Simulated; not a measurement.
Single-point calculation of SnGe2

SnGe2 (P-3m1, 3 atoms in the cell), computed with DFT, PBE, plane waves, PAW, no spin polarisation.

The structure was made by a generator, so it may or may not be a known phase. Some settings of this run were made unusual or wrong on purpose. Figures and captions count atoms from 1; the log counts them from 0 in places.

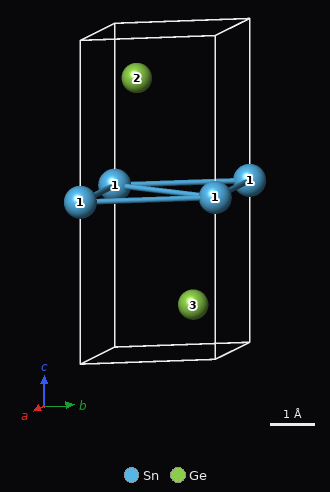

**Figure 1.** The structure as given in the input (ball-and-stick view of the cell of the calculation, seen slightly off an axis; atoms are numbered from 1 in the order of the input).

What the run reported:

| quantity | value |
| --- | --- |
| outcome | converged |
| space group (tolerance 0.01 Å) | P-3m1 (164) |
| electrons treated | 42 |
| free energy | −14613.3902 eV |
| Fermi energy | 10.241 eV |
| gap on the k-point mesh | none (metallic) |
| pressure | 0.00 GPa |
| largest force (length of the vector) | 0.002 eV/Å |
| hardware | 1 thread of Intel Xeon (Sapphire Rapids), 32 GiB of memory available, shared host |
| wall time | 20 s |
| peak memory | 0.6 GiB |

A setting was made wrong on purpose: an extremely tight threshold (`scf.convergence.dr2_threshold`). The threshold was met all the same, at the cost of more iterations.

Input:
```yaml
crystal:
  lattice:
    - [3.2379886458, 0.0, 0.0]
    - [-1.6189943229, 2.8041804244, 0.0]
    - [0.0, 0.0, 7.5391171369]
  atoms:
    - { symbol: Sn, position: [0.0, 0.0, 0.5] }
    - { symbol: Ge, position: [0.6666666667, 0.3333333333, 0.8612524148] }
    - { symbol: Ge, position: [0.3333333333, 0.6666666667, 0.1387475852] }
basis:
  ecutwfc: 420
kpoints:
  mp_grid: { grid: [18, 18, 6] }
hamiltonian:
  xc: pbe
scf:
  occupations: { method: gaussian, width: 0.1 }
  convergence: { dr2_threshold: 1.0e-14 }
  max_iter: 50
output:
  forces: true
  eigenvalues: true
  stress: true
```

Command:
```bash
dft run input.yaml --threads 1 --pin off --max-ram 2560MiB --backend cpu --events-out ev --progress --plain --runs-dir out
```

What the program printed:
```
Engine: dft, x86_64-unknown-linux-gnu
Pseudopotentials: kind: paw
Pseudopotential: Sn, paw, valence charge 14, recommended cutoff 420 eV (normal), Sn.paw
Pseudopotential: Ge, paw, valence charge 14, recommended cutoff 420 eV (normal), Ge.paw
Functional definition: PBE
  parameter kappa = 0.804
  parameter beta = 0.06672455060314922
  exchange = pbe_x(kappa = kappa, mu = beta*pi^2/3)
  correlation = pbe_c(beta = beta)
Crystal: 3 atoms, lattice volume = 68.454 Å³
Basis set: ecut = 420 eV, 1369 PW (Γ), exchange–correlation on 48×48×108 points (8 copies of the dense FFT grid, shifted against one another)
Bands: 26, of which v1, the nominal top of the filled ones, is band 21 counted from 1 (20 counted from 0)
Symmetry: 12 space group operations
Space group: P-3m1 (ITA 164), of the structure as read, at distance tolerance 4.1e-5 Å
k-points: 202 of 1944
Non-local potential: Sn, projectors of the file, l = 0: 2, l = 1: 2, l = 2: 2, l = 3: 2
Non-local potential: Ge, projectors of the file, l = 0: 2, l = 1: 2, l = 2: 3, l = 3: 1
PAW form: soft (Blöchl's): semilocal exchange-correlation on the pseudo side does not see the compensation charge
PAW one-centre angular grid: Sn, 590 points (default); XC on 64 Gauss nodes
PAW one-centre angular grid: Ge, 590 points (default); XC on 64 Gauss nodes
Initial density: superposition of atomic densities (neutral atoms: chi_scale 0, normalization atom), corrected by the library's trained network
Initial wavefunctions: pseudopotential atomic-orbital guess
Functional: x = pbe(κ = 0.804, μ = 0.2195149727645171), c = pbe(β = 0.06672455060314922)
SCF iter   1: F=—  HF=-14613.392318 eV  |F-HF|=—  |Δ(HF+E_count)|=         —  Δρ=1.60e-3  dr2=7.32e-3  ethr=1.77e-3  ⟨swp⟩=5.9  Hψ=22261  notcnv=0
preconditioner: auto → Kerker (q_TF=auto, 2.515 Å⁻¹)  [metal: Δε(μ)=0.050 eV  Ē_g=21.305 eV  σ=0.100 eV  W_gap=0.27  n_scr=24 (ndim 8)  ℏωp=29.1 eV  f_vac=0.000  D(μ)=1.30/eV (n_scr^D=4)]
SCF iter   2: F=—  HF=-14613.390550 eV  |F-HF|=—  |Δ(HF+E_count)|=   1.77e-3  Δρ=1.13e-3  dr2=3.09e-3  ethr=1.74e-5  ⟨swp⟩=2.0  Hψ=8045  notcnv=0
SCF iter   3: F=—  HF=-14613.390331 eV  |F-HF|=—  |Δ(HF+E_count)|=   2.19e-4  Δρ=5.17e-4  dr2=3.91e-4  ethr=7.36e-6  ⟨swp⟩=2.6  Hψ=9267  notcnv=0
SCF iter   4: F=—  HF=-14613.390176 eV  |F-HF|=—  |Δ(HF+E_count)|=   1.55e-4  Δρ=2.46e-4  dr2=3.86e-5  ethr=9.32e-7  ⟨swp⟩=2.0  Hψ=8973  notcnv=0
SCF iter   5: F=—  HF=-14613.390154 eV  |F-HF|=—  |Δ(HF+E_count)|=   2.21e-5  Δρ=1.23e-4  dr2=9.69e-6  ethr=9.19e-8  ⟨swp⟩=2.0  Hψ=6696  notcnv=0
SCF iter   6: F=—  HF=-14613.390153 eV  |F-HF|=—  |Δ(HF+E_count)|=   3.13e-7  Δρ=5.39e-5  dr2=1.06e-6  ethr=2.31e-8  ⟨swp⟩=2.0  Hψ=9332  notcnv=0
SCF iter   7: F=—  HF=-14613.390153 eV  |F-HF|=—  |Δ(HF+E_count)|=   2.35e-8  Δρ=1.30e-5  dr2=7.74e-8  ethr=2.53e-9  ⟨swp⟩=2.0  Hψ=9004  notcnv=0
SCF iter   8: F=—  HF=-14613.390153 eV  |F-HF|=—  |Δ(HF+E_count)|=   3.64e-8  Δρ=3.07e-6  dr2=4.07e-9  ethr=1.84e-10  ⟨swp⟩=2.1  Hψ=7543  notcnv=0
SCF iter   9: F=—  HF=-14613.390153 eV  |F-HF|=—  |Δ(HF+E_count)|=   2.91e-9  Δρ=1.89e-7  dr2=4.77e-11  ethr=9.70e-12  ⟨swp⟩=2.0  Hψ=9331  notcnv=0
SCF iter  10: F=—  HF=-14613.390153 eV  |F-HF|=—  |Δ(HF+E_count)|=  1.82e-12  Δρ=5.50e-8  dr2=4.15e-12  ethr=1.14e-13 (applied; sched 1.00e-12)  ⟨swp⟩=2.1  Hψ=6818  notcnv=0  defer=7
SCF iter  11: F=—  HF=-14613.390153 eV  |F-HF|=—  |Δ(HF+E_count)|=  3.64e-12  Δρ=1.09e-8  dr2=1.14e-13  ethr=9.88e-15 (applied; sched 1.00e-12)  ⟨swp⟩=2.0  Hψ=5695  notcnv=0  defer=154
SCF iter  12: F=-14613.390153 eV  HF=-14613.390153 eV  |F-HF|=3.64e-12  |Δ(HF+E_count)|=  3.64e-12  Δρ=2.84e-9  dr2=5.52e-15  ethr=1.00e-12  ⟨swp⟩=6.3  Hψ=18469  notcnv=0
SCF 1 converged in 12 iterations: F = -14613.390153 eV  dr2 = 5.52e-15
  greatest PAW one-centre occupation: 0.998 electrons in one spin orbital (limit 2), on the Ge atom at site 2 (counted from 0), in its partial waves of l = 2
```

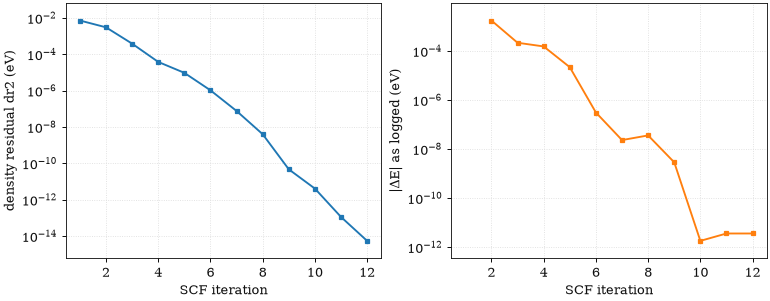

**Figure 2.** Convergence of the self-consistent field: density residual dr2 and size of the energy change against the SCF iteration. The residual falls at every step.

```
SCF converged after 12 iterations
Free energy (F): -14613.390153 eV
Harris-Foulkes:  -14613.390153 eV  (|F-HF|=3.64e-12)
Internal energy: -14613.383332 eV  (E = F + TS)
E sigma→0 (E₀):  -14613.386742 eV
Entropy (-TS):   -0.006821 eV (-2.274 meV/atom)
Fermi energy:    10.240862 eV
--- Per-component energies (eV) ---
  E_band       = -338.096740
  E_kinetic    = 404.935207
  E_local      = -5382.720564  (includes V_loc(G=0)·N_el)
  E_nonlocal   = 796.515234
  E_hartree    = 2515.410609
  E_xc         = -533.531235
  E_vxc        = -224.501489  (∫ρ·V_xc dr)
  E_paw        = -8166.057543  (= ΣΔE_a)
  E_vpaw       = -963.146945  (= ΣTr[D̂ρ^β])
  E_aug_tail   = 0.000600  (compensation charges beyond the density's cutoff)
  E_ewald      = -4247.935640
  E_smearing   = -0.006821  (= −TS)
  E_closure    = 0.000000  (closes the sum)
  Σ components = -14613.390153   (vs F -14613.390153, Δ=0.00e0)
--- Forces (eV/Å), atoms counted from 1 ---
  atom   1  Sn     0.00000000    -0.00000000     0.00000000
  atom   2  Ge    -0.00000000     0.00000000    -0.00162170
  atom   3  Ge    -0.00000000    -0.00000000     0.00162170
  max |Σ_I F_I| component: 9.25e-18 eV/Å
--- Stress (GPa, compression-positive) ---
        0.007131       0.000000      -0.000000
        0.000000       0.007131      -0.000000
       -0.000000       0.000000      -0.003105
  P = ⅓ Tr σ = 0.0037 GPa (0.037 kbar)
--- Band table (eV; the first three rows and the last of 202) ---
  k-point 0: bands = ["-14.4651", "-14.4651", "-14.4500", "-14.4500", "-14.4367", "-14.4038", "-14.4038", "-14.3994", "-14.3577", "-14.3577", "-11.3776", "-11.3456", "-11.3456", "-11.2286", "-11.2286", "-1.9767", "0.5922", "1.4288", "9.1535", "9.5293", "14.9844", "14.9844", "16.4072", "16.4072", "18.5061", "18.5149"]
  k-point 1: bands = ["-14.4651", "-14.4651", "-14.4500", "-14.4500", "-14.4367", "-14.4038", "-14.4038", "-14.3994", "-14.3578", "-14.3578", "-11.3776", "-11.3456", "-11.3456", "-11.2286", "-11.2286", "-1.9274", "0.1596", "2.0017", "7.7205", "11.1030", "14.9764", "14.9764", "16.4531", "16.4531", "18.1384", "18.4199"]
  k-point 2: bands = ["-14.4650", "-14.4650", "-14.4500", "-14.4500", "-14.4368", "-14.4038", "-14.4038", "-14.3993", "-14.3578", "-14.3578", "-11.3775", "-11.3456", "-11.3456", "-11.2286", "-11.2286", "-1.8061", "-0.3461", "2.8977", "6.3515", "12.9152", "14.9611", "14.9611", "16.5535", "16.5535", "16.8990", "18.2295"]
  k-point 201: bands = ["-14.4705", "-14.4463", "-14.4463", "-14.4303", "-14.4137", "-14.4137", "-14.4048", "-14.3662", "-14.3662", "-14.3595", "-11.3014", "-11.3014", "-11.2548", "-11.2548", "-11.2398", "3.3281", "3.3281", "5.2123", "6.6971", "6.9999", "6.9999", "10.2633", "10.2633", "11.0886", "12.3352", "12.4604"]
```
